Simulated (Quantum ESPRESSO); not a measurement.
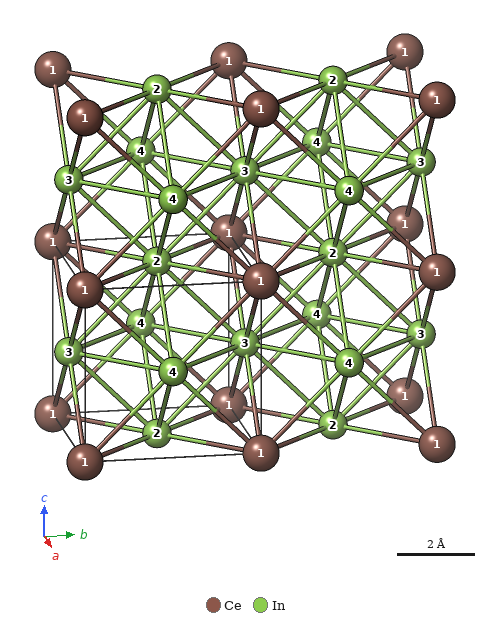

**Figure 1.** The structure as given in the input (ball-and-stick view of the cell of the calculation, repeated 1 × 2 × 2, seen slightly off an axis; atoms are numbered from 1 in the order of the input). An atom can appear more than once, as a periodic image. Near neighbours in the periodic cell (some may lie outside the picture): Ce has 12 In at 3.32 Å; In has 4 Ce at 3.32 Å and 8 In at 3.32 Å.

# CeIn$_{3}$: band-structure run (part 1 of 3)

- system: CeIn$_{3}$ (Pm-3m, 4 atoms in the cell)
- method: Kohn-Sham DFT of a periodic cell, PBEsol, SSSP 1.3 efficiency PBE, spin-polarised (Quantum ESPRESSO 7.5)

The structure derives from an entry of the Crystallography Open Database.

The input
```
&CONTROL
  calculation = 'scf'
  prefix = 'pwscf'
  outdir = './tmp'
  pseudo_dir = './pseudo'
  tprnfor = .true.
  tstress = .true.
  disk_io = 'low'
/
&SYSTEM
  ibrav = 0
  nat = 4
  ntyp = 2
  ecutwfc = 55
  ecutrho = 440
  nbnd = 38
  input_dft = 'pbesol'
  occupations = 'smearing'
  smearing = 'fd'
  degauss = 0.00367493
  nspin = 2
  starting_magnetization(1) = 0.0833
  starting_magnetization(2) = 0
/
&ELECTRONS
  conv_thr = 8d-10
  electron_maxstep = 120
  mixing_beta = 0.3
/
ATOMIC_SPECIES
Ce   140.1160 Ce.paw.z_12.atompaw.wentzcovitch.v1.2.upf
In   114.8180 In.pbe-dn-rrkjus_psl.0.2.2.UPF
CELL_PARAMETERS angstrom
   4.6907400000    0.0000000000    0.0000000000
   0.0000000000    4.6907400000    0.0000000000
   0.0000000000    0.0000000000    4.6907400000
ATOMIC_POSITIONS crystal
Ce     0.0000000000    0.0000000000    0.0000000000
In     0.5000000000    0.5000000000    0.0000000000
In     0.5000000000    0.0000000000    0.5000000000
In     0.0000000000    0.5000000000    0.5000000000
K_POINTS automatic
6 6 6 0 0 0
```

File bands.in
```
&CONTROL
  calculation = 'bands'
  prefix = 'pwscf'
  outdir = './tmp'
  pseudo_dir = './pseudo'
  disk_io = 'low'
  verbosity = 'high'
/
&SYSTEM
  ibrav = 0
  nat = 4
  ntyp = 2
  ecutwfc = 55
  ecutrho = 440
  nbnd = 38
  input_dft = 'pbesol'
  occupations = 'smearing'
  smearing = 'fd'
  degauss = 0.00367493
  nspin = 2
  starting_magnetization(1) = 0.0833
  starting_magnetization(2) = 0
/
&ELECTRONS
  conv_thr = 1d-08
  electron_maxstep = 120
  mixing_beta = 0.3
  diago_full_acc = .true.
  startingwfc = 'random'
/
ATOMIC_SPECIES
Ce   140.1160 Ce.paw.z_12.atompaw.wentzcovitch.v1.2.upf
In   114.8180 In.pbe-dn-rrkjus_psl.0.2.2.UPF
CELL_PARAMETERS angstrom
   4.6907400000    0.0000000000    0.0000000000
   0.0000000000    4.6907400000    0.0000000000
   0.0000000000    0.0000000000    4.6907400000
ATOMIC_POSITIONS crystal
Ce     0.0000000000    0.0000000000    0.0000000000
In     0.5000000000    0.5000000000    0.0000000000
In     0.5000000000    0.0000000000    0.5000000000
In     0.0000000000    0.5000000000    0.5000000000
K_POINTS crystal
60
 0.0000000000  0.0000000000  0.0000000000 1
 0.0000000000  0.0714285714  0.0000000000 1
 0.0000000000  0.1428571429  0.0000000000 1
 0.0000000000  0.2142857143  0.0000000000 1
 0.0000000000  0.2857142857  0.0000000000 1
 0.0000000000  0.3571428571  0.0000000000 1
 0.0000000000  0.4285714286  0.0000000000 1
 0.0000000000  0.5000000000  0.0000000000 1
 0.0714285714  0.5000000000  0.0000000000 1
 0.1428571429  0.5000000000  0.0000000000 1
 0.2142857143  0.5000000000  0.0000000000 1
 0.2857142857  0.5000000000  0.0000000000 1
 0.3571428571  0.5000000000  0.0000000000 1
 0.4285714286  0.5000000000  0.0000000000 1
 0.5000000000  0.5000000000  0.0000000000 1
 0.4545454545  0.4545454545  0.0000000000 1
 0.4090909091  0.4090909091  0.0000000000 1
 0.3636363636  0.3636363636  0.0000000000 1
 0.3181818182  0.3181818182  0.0000000000 1
 0.2727272727  0.2727272727  0.0000000000 1
 0.2272727273  0.2272727273  0.0000000000 1
 0.1818181818  0.1818181818  0.0000000000 1
 0.1363636364  0.1363636364  0.0000000000 1
 0.0909090909  0.0909090909  0.0000000000 1
 0.0454545455  0.0454545455  0.0000000000 1
 0.0000000000  0.0000000000  0.0000000000 1
 0.0357142857  0.0357142857  0.0357142857 1
 0.0714285714  0.0714285714  0.0714285714 1
 0.1071428571  0.1071428571  0.1071428571 1
 0.1428571429  0.1428571429  0.1428571429 1
 0.1785714286  0.1785714286  0.1785714286 1
 0.2142857143  0.2142857143  0.2142857143 1
 0.2500000000  0.2500000000  0.2500000000 1
 0.2857142857  0.2857142857  0.2857142857 1
 0.3214285714  0.3214285714  0.3214285714 1
 0.3571428571  0.3571428571  0.3571428571 1
 0.3928571429  0.3928571429  0.3928571429 1
 0.4285714286  0.4285714286  0.4285714286 1
 0.4642857143  0.4642857143  0.4642857143 1
 0.5000000000  0.5000000000  0.5000000000 1
 0.4545454545  0.5000000000  0.4545454545 1
 0.4090909091  0.5000000000  0.4090909091 1
 0.3636363636  0.5000000000  0.3636363636 1
 0.3181818182  0.5000000000  0.3181818182 1
 0.2727272727  0.5000000000  0.2727272727 1
 0.2272727273  0.5000000000  0.2272727273 1
 0.1818181818  0.5000000000  0.1818181818 1
 0.1363636364  0.5000000000  0.1363636364 1
 0.0909090909  0.5000000000  0.0909090909 1
 0.0454545455  0.5000000000  0.0454545455 1
 0.0000000000  0.5000000000  0.0000000000 1
 0.5000000000  0.5000000000  0.0000000000 1
 0.5000000000  0.5000000000  0.0625000000 1
 0.5000000000  0.5000000000  0.1250000000 1
 0.5000000000  0.5000000000  0.1875000000 1
 0.5000000000  0.5000000000  0.2500000000 1
 0.5000000000  0.5000000000  0.3125000000 1
 0.5000000000  0.5000000000  0.3750000000 1
 0.5000000000  0.5000000000  0.4375000000 1
 0.5000000000  0.5000000000  0.5000000000 1
```

Launched with:
```bash
OMP_NUM_THREADS=1 mpirun -n 2 pw.x -nk 2 -in pw.in > pw.out
OMP_NUM_THREADS=1 mpirun -n 2 pw.x -nk 2 -in bands.in > bands.out
```

The program's output
```
This program is part of the open-source Quantum ESPRESSO suite
     for quantum simulation of materials; please cite
         "P. Giannozzi et al., J. Phys.:Condens. Matter 21 395502 (2009);
         "P. Giannozzi et al., J. Phys.:Condens. Matter 29 465901 (2017);
         "P. Giannozzi et al., J. Chem. Phys. 152 154105 (2020);
          URL
     in publications or presentations arising from this work. More details at

     file Ce.paw.z_12.atompaw.wentzcovitch.v1.2.upf: wavefunction(s)  6S 0P 5D 0D 4F 0F renormalized
     file In.pbe-dn-rrkjus_psl.0.2.2.UPF: wavefunction(s)  5S renormalized

     IMPORTANT: XC functional enforced from input :
     Exchange-correlation= PBESOL
                           (   1   4  10   8   0   0   0)
     Any further DFT definition will be discarded
     Please, verify this is what you really want

     Message from routine setup:
     using ibrav=0 with symmetry is DISCOURAGED, use correct ibrav instead

     K-points division:     npool     =       2
     Subspace diagonalization in iterative solution of the eigenvalue problem:
     a serial algorithm will be used

     G-vector sticks info
     --------------------
     sticks:   dense  smooth     PW     G-vecs:    dense   smooth      PW
     Sum        2749    1369    405               108671    38401    6043

     Using Slab Decomposition

     bravais-lattice index     =            0
     lattice parameter (alat)  =       8.8642  a.u.
     unit-cell volume          =     696.4993 (a.u.)^3
     number of atoms/cell      =            4
     number of atomic types    =            2
     number of electrons       =        51.00
     number of Kohn-Sham states=           38
     kinetic-energy cutoff     =      55.0000  Ry
     charge density cutoff     =     440.0000  Ry
     scf convergence threshold =      8.0E-10
     mixing beta               =       0.3000
     number of iterations used =            8  plain     mixing
     Exchange-correlation= PBESOL
                           (   1   4  10   8   0   0   0)

     celldm(1)=   8.864214  celldm(2)=   0.000000  celldm(3)=   0.000000
     celldm(4)=   0.000000  celldm(5)=   0.000000  celldm(6)=   0.000000

     crystal axes: (cart. coord. in units of alat)
               a(1) = (   1.000000   0.000000   0.000000 )
               a(2) = (   0.000000   1.000000   0.000000 )
               a(3) = (   0.000000   0.000000   1.000000 )

     reciprocal axes: (cart. coord. in units 2 pi/alat)
               b(1) = (  1.000000  0.000000  0.000000 )
               b(2) = (  0.000000  1.000000  0.000000 )
               b(3) = (  0.000000  0.000000  1.000000 )

     PseudoPot. # 1 for Ce read from file:
     Ce.paw.z_12.atompaw.wentzcovitch.v1.2.upf
     Pseudo is Projector augmented-wave + core cor, Zval = 12.0
     Generated using ATOMPAW code
     Shape of augmentation charge: BESSEL
     Using radial grid of 1102 points,  8 beta functions with:
                l(1) =   0
                l(2) =   0
                l(3) =   1
                l(4) =   1
                l(5) =   2
                l(6) =   2
                l(7) =   3
                l(8) =   3
     Q(r) pseudized with 0 coefficients

     PseudoPot. # 2 for In read from file:
     In.pbe-dn-rrkjus_psl.0.2.2.UPF
     Pseudo is Ultrasoft + core correction, Zval = 13.0
     Generated using "atomic" code by A. Dal Corso  v.5.0.99 svn rev. 10869
     Using radial grid of 1241 points,  6 beta functions with:
                l(1) =   0
                l(2) =   0
                l(3) =   1
                l(4) =   1
                l(5) =   2
                l(6) =   2
     Q(r) pseudized with 0 coefficients

     atomic species   valence    mass     pseudopotential
     Ce               12.00   140.11600     Ce( 1.00)
     In               13.00   114.81800     In( 1.00)

     Starting magnetic structure
     atomic species   magnetization
     Ce              0.083
     In              0.000

     48 Sym. Ops., with inversion, found

   Cartesian axes

     site n.     atom                  positions (alat units)
         1        Ce     tau(   1) = (   0.0000000   0.0000000   0.0000000  )
         2        In     tau(   2) = (   0.5000000   0.5000000   0.0000000  )
         3        In     tau(   3) = (   0.5000000   0.0000000   0.5000000  )
         4        In     tau(   4) = (   0.0000000   0.5000000   0.5000000  )

     number of k points=    20  Fermi-Dirac smearing, width (Ry)=  0.0037
                       cart. coord. in units 2pi/alat
        k(    1) = (   0.0000000   0.0000000   0.0000000), wk =   0.0046296
        k(    2) = (   0.0000000   0.0000000   0.1666667), wk =   0.0277778
        k(    3) = (   0.0000000   0.0000000   0.3333333), wk =   0.0277778
        k(    4) = (   0.0000000   0.0000000  -0.5000000), wk =   0.0138889
        k(    5) = (   0.0000000   0.1666667   0.1666667), wk =   0.0555556
        k(    6) = (   0.0000000   0.1666667   0.3333333), wk =   0.1111111
        k(    7) = (   0.0000000   0.1666667  -0.5000000), wk =   0.0555556
        k(    8) = (   0.0000000   0.3333333   0.3333333), wk =   0.0555556
        k(    9) = (   0.0000000   0.3333333  -0.5000000), wk =   0.0555556
        k(   10) = (   0.0000000  -0.5000000  -0.5000000), wk =   0.0138889
        k(   11) = (   0.1666667   0.1666667   0.1666667), wk =   0.0370370
        k(   12) = (   0.1666667   0.1666667   0.3333333), wk =   0.1111111
        k(   13) = (   0.1666667   0.1666667  -0.5000000), wk =   0.0555556
        k(   14) = (   0.1666667   0.3333333   0.3333333), wk =   0.1111111
        k(   15) = (   0.1666667   0.3333333  -0.5000000), wk =   0.1111111
        k(   16) = (   0.1666667  -0.5000000  -0.5000000), wk =   0.0277778
        k(   17) = (   0.3333333   0.3333333   0.3333333), wk =   0.0370370
        k(   18) = (   0.3333333   0.3333333  -0.5000000), wk =   0.0555556
        k(   19) = (   0.3333333  -0.5000000  -0.5000000), wk =   0.0277778
        k(   20) = (  -0.5000000  -0.5000000  -0.5000000), wk =   0.0046296

     Dense  grid:   108671 G-vectors     FFT dimensions: (  60,  60,  60)

     Smooth grid:    38401 G-vectors     FFT dimensions: (  45,  45,  45)

     Generating pointlists ...
     new r_m :   0.2917 (alat units)  2.5855 (a.u.) for type    1
     new r_m :   0.2917 (alat units)  2.5855 (a.u.) for type    2

     Initial potential from superposition of free atoms

     starting charge      50.9819, renormalised to      51.0000
     Starting wfcs are   59 randomized atomic wfcs
     Checking if some PAW data can be deallocated...

     Self-consistent Calculation

     iteration #  1     ecut=    55.00 Ry     beta= 0.30
     Davidson diagonalization with overlap
     ethr =  1.00E-02,  avg # of iterations =  2.1

     total energy              =    -908.29982931 Ry
     estimated scf accuracy    <       1.13054980 Ry

     total magnetization       =     2.28 Bohr mag/cell
     absolute magnetization    =     2.29 Bohr mag/cell

     iteration #  2     ecut=    55.00 Ry     beta= 0.30
     Davidson diagonalization with overlap
     ethr =  2.22E-03,  avg # of iterations =  4.5

     total energy              =    -908.91187044 Ry
     estimated scf accuracy    <       1.58549927 Ry

     total magnetization       =     0.12 Bohr mag/cell
     absolute magnetization    =     0.13 Bohr mag/cell

     iteration #  3     ecut=    55.00 Ry     beta= 0.30
     Davidson diagonalization with overlap
     ethr =  2.22E-03,  avg # of iterations =  1.4

     total energy              =    -908.89873329 Ry
     estimated scf accuracy    <       0.75392610 Ry

     total magnetization       =     0.20 Bohr mag/cell
     absolute magnetization    =     0.20 Bohr mag/cell

     iteration #  4     ecut=    55.00 Ry     beta= 0.30
     Davidson diagonalization with overlap
     ethr =  1.48E-03,  avg # of iterations =  1.6

     total energy              =    -908.74400783 Ry
     estimated scf accuracy    <       0.56441289 Ry

     total magnetization       =     0.22 Bohr mag/cell
     absolute magnetization    =     0.24 Bohr mag/cell

     iteration #  5     ecut=    55.00 Ry     beta= 0.30
     Davidson diagonalization with overlap
     ethr =  1.11E-03,  avg # of iterations =  2.8

     negative rho (up, down):  0.000E+00 1.408E-05

     total energy              =    -908.88902821 Ry
     estimated scf accuracy    <       0.96741243 Ry

     total magnetization       =     1.99 Bohr mag/cell
     absolute magnetization    =     2.03 Bohr mag/cell

     iteration #  6     ecut=    55.00 Ry     beta= 0.30
     Davidson diagonalization with overlap
     ethr =  1.11E-03,  avg # of iterations =  1.7

     negative rho (up, down):  0.000E+00 8.852E-05

     total energy              =    -908.84074423 Ry
     estimated scf accuracy    <       1.57851748 Ry

     total magnetization       =     2.47 Bohr mag/cell
     absolute magnetization    =     2.48 Bohr mag/cell

     iteration #  7     ecut=    55.00 Ry     beta= 0.30
     Davidson diagonalization with overlap
     ethr =  1.11E-03,  avg # of iterations =  1.0

     negative rho (up, down):  0.000E+00 8.972E-05

     total energy              =    -908.81151093 Ry
     estimated scf accuracy    <       0.36677815 Ry

     total magnetization       =     1.57 Bohr mag/cell
     absolute magnetization    =     1.60 Bohr mag/cell

     iteration #  8     ecut=    55.00 Ry     beta= 0.30
     Davidson diagonalization with overlap
     ethr =  7.19E-04,  avg # of iterations =  1.0

     negative rho (up, down):  0.000E+00 9.789E-05

     total energy              =    -908.83781221 Ry
     estimated scf accuracy    <       0.01834035 Ry

     total magnetization       =     0.68 Bohr mag/cell
     absolute magnetization    =     0.69 Bohr mag/cell

     iteration #  9     ecut=    55.00 Ry     beta= 0.30
     Davidson diagonalization with overlap
     ethr =  3.60E-05,  avg # of iterations =  4.4

     negative rho (up, down):  0.000E+00 1.341E-04

     total energy              =    -908.84294553 Ry
     estimated scf accuracy    <       0.00999864 Ry

     total magnetization       =     0.91 Bohr mag/cell
     absolute magnetization    =     0.93 Bohr mag/cell

     iteration # 10     ecut=    55.00 Ry     beta= 0.30
     Davidson diagonalization with overlap
     ethr =  1.96E-05,  avg # of iterations =  2.1

     negative rho (up, down):  0.000E+00 1.669E-04

     total energy              =    -908.83888102 Ry
     estimated scf accuracy    <       0.06699464 Ry

     total magnetization       =     1.05 Bohr mag/cell
     absolute magnetization    =     1.07 Bohr mag/cell

     iteration # 11     ecut=    55.00 Ry     beta= 0.30
     Davidson diagonalization with overlap
     ethr =  1.96E-05,  avg # of iterations =  1.9

     negative rho (up, down):  0.000E+00 1.547E-04

     total energy              =    -908.83998964 Ry
     estimated scf accuracy    <       0.00456061 Ry

     total magnetization       =     0.84 Bohr mag/cell
     absolute magnetization    =     0.85 Bohr mag/cell

     iteration # 12     ecut=    55.00 Ry     beta= 0.30
     Davidson diagonalization with overlap
     ethr =  8.94E-06,  avg # of iterations =  2.1

     negative rho (up, down):  0.000E+00 1.573E-04

     total energy              =    -908.84068954 Ry
     estimated scf accuracy    <       0.00334607 Ry

     total magnetization       =     0.71 Bohr mag/cell
     absolute magnetization    =     0.72 Bohr mag/cell

     iteration # 13     ecut=    55.00 Ry     beta= 0.30
     Davidson diagonalization with overlap
     ethr =  6.56E-06,  avg # of iterations =  1.0

     negative rho (up, down):  0.000E+00 1.503E-04

     total energy              =    -908.84077865 Ry
     estimated scf accuracy    <       0.00070837 Ry

     total magnetization       =     0.74 Bohr mag/cell
     absolute magnetization    =     0.75 Bohr mag/cell

     iteration # 14     ecut=    55.00 Ry     beta= 0.30
     Davidson diagonalization with overlap
     ethr =  1.39E-06,  avg # of iterations =  2.7

     negative rho (up, down):  0.000E+00 1.411E-04

     total energy              =    -908.84075113 Ry
     estimated scf accuracy    <       0.00085331 Ry

     total magnetization       =     0.73 Bohr mag/cell
     absolute magnetization    =     0.74 Bohr mag/cell

     iteration # 15     ecut=    55.00 Ry     beta= 0.30
     Davidson diagonalization with overlap
     ethr =  1.39E-06,  avg # of iterations =  1.1

     negative rho (up, down):  0.000E+00 1.374E-04

     total energy              =    -908.84075157 Ry
     estimated scf accuracy    <       0.00033678 Ry

     total magnetization       =     0.74 Bohr mag/cell
     absolute magnetization    =     0.75 Bohr mag/cell

     iteration # 16     ecut=    55.00 Ry     beta= 0.30
     Davidson diagonalization with overlap
     ethr =  6.60E-07,  avg # of iterations =  1.1

     negative rho (up, down):  0.000E+00 1.175E-04

     total energy              =    -908.84075923 Ry
     estimated scf accuracy    <       0.00011296 Ry

     total magnetization       =     0.75 Bohr mag/cell
     absolute magnetization    =     0.76 Bohr mag/cell

     iteration # 17     ecut=    55.00 Ry     beta= 0.30
     Davidson diagonalization with overlap
     ethr =  2.21E-07,  avg # of iterations =  1.5

     negative rho (up, down):  0.000E+00 1.220E-04

     total energy              =    -908.84076005 Ry
     estimated scf accuracy    <       0.00005763 Ry

     total magnetization       =     0.75 Bohr mag/cell
     absolute magnetization    =     0.76 Bohr mag/cell

     iteration # 18     ecut=    55.00 Ry     beta= 0.30
     Davidson diagonalization with overlap
     ethr =  1.13E-07,  avg # of iterations =  1.7

     negative rho (up, down):  0.000E+00 1.224E-04

     total energy              =    -908.84076175 Ry
     estimated scf accuracy    <       0.00001088 Ry

     total magnetization       =     0.75 Bohr mag/cell
     absolute magnetization    =     0.76 Bohr mag/cell

     iteration # 19     ecut=    55.00 Ry     beta= 0.30
     Davidson diagonalization with overlap
     ethr =  2.13E-08,  avg # of iterations =  4.8

     negative rho (up, down):  0.000E+00 1.244E-04

     total energy              =    -908.84076340 Ry
     estimated scf accuracy    <       0.00000095 Ry

     total magnetization       =     0.76 Bohr mag/cell
     absolute magnetization    =     0.77 Bohr mag/cell

     iteration # 20     ecut=    55.00 Ry     beta= 0.30
     Davidson diagonalization with overlap
     ethr =  1.87E-09,  avg # of iterations =  5.1

     negative rho (up, down):  0.000E+00 1.258E-04

     total energy              =    -908.84076370 Ry
     estimated scf accuracy    <       0.00000002 Ry

     total magnetization       =     0.76 Bohr mag/cell
     absolute magnetization    =     0.77 Bohr mag/cell

     iteration # 21     ecut=    55.00 Ry     beta= 0.30
     Davidson diagonalization with overlap
     ethr =  3.73E-11,  avg # of iterations =  6.1

     negative rho (up, down):  0.000E+00 1.261E-04

     total energy              =    -908.84076374 Ry
     estimated scf accuracy    <          8.3E-10 Ry

     total magnetization       =     0.76 Bohr mag/cell
     absolute magnetization    =     0.77 Bohr mag/cell

     iteration # 22     ecut=    55.00 Ry     beta= 0.30
     Davidson diagonalization with overlap
     ethr =  1.62E-12,  avg # of iterations =  4.8
```

Run time: the PBEsol band structure behind this (4 atoms in its input) took 13 min of wall time on 2 MPI ranks of Arm Neoverse V1. The host was shared with other jobs.
